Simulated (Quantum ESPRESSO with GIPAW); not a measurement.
# How far the functional moves the shieldings of CSO

CSO (space group Cm, No. 8). GIPAW with BLYP, LDA and PBEsol, as programmed for Quantum ESPRESSO, gave the shielding tensors, with the atoms as given. Atoms, cutoff and mesh are the same in all of them. The shieldings leave out the macroscopic shape term, which is the same for all sites.

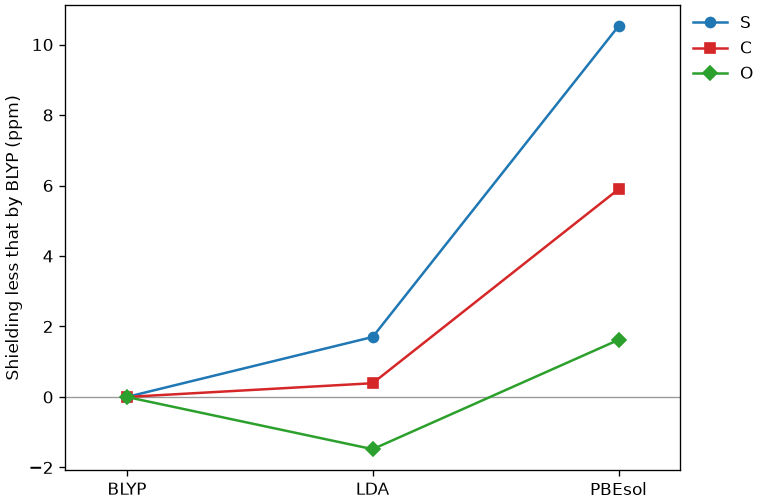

```
site                         neighbours  BLYP (ppm)  LDA (ppm)  PBEsol (ppm)
   S                    one C at 1.56 Å       712.0      713.7         722.5
   C  one O and one S at 1.18 to 1.56 Å         4.4        4.7          10.3
   O                    one C at 1.18 Å        51.1       49.6          52.7
```

S answers most to the functional: its shielding spans 10.5 ppm, that of O only 3.1 ppm. Shieldings of different functionals shouldn't be mixed: a shift needs its reference from the same one. The run says nothing on whether this crystal structure is the stable one.

Values given without a source come from calculations.

Wall times in the study that this comes from, which may hold more runs than are used here (CSO, 3 atoms, k-mesh 4×4×4, cutoff 55 Ry), all on 4 MPI ranks of AMD EPYC 9R45 (Zen 5), shared host:

| program | run | level | wall time |
| --- | --- | --- | --- |
| Quantum ESPRESSO's pw.x | SCF | PBEsol | 17 s |
| Quantum ESPRESSO's gipaw.x | NMR shieldings | PBEsol | 33 s |
| Quantum ESPRESSO's pw.x | SCF | BLYP | 15 s |
| Quantum ESPRESSO's gipaw.x | NMR shieldings | BLYP | 31 s |
| Quantum ESPRESSO's pw.x | SCF | LDA | 13 s |
| Quantum ESPRESSO's gipaw.x | NMR shieldings | LDA | 33 s |

Each time is that of one step. Some steps read the files of earlier runs, which need not all be listed here.

[This study's Quantum ESPRESSO runs used a patched development version (8.0dev).]
